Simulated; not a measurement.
# KSbF₆: crystal structure

KSbF₆ (space group Ia3̄, No. 206); a = 9.862 Å. This is the relaxed structure, by LDA.

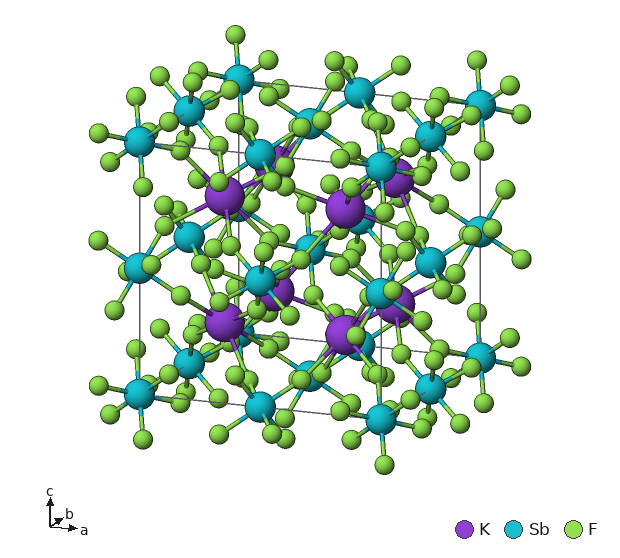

The frame is the conventional cell. Atoms beyond the cell are drawn where they complete the neighbours of those inside.

## Read from the plot

1. How many F atoms surround each K, and how far away?
2. By how many F atoms is Sb surrounded, and in which shape?
3. And seen from F: to which atoms is it bound?

## Answers

1. Six F, 2.56 Å away.
2. Six F, at the corners of an octahedron, 1.89 Å away.
3. To one K and one Sb.

The run says nothing on whether this crystal structure is the stable one.

Measured cost: 56 s on 4 threads of Arm Neoverse V1, shared host (cell relaxation, LDA, KSbF6, 32 atoms, k-mesh 3×3×3, cutoff 420 eV).
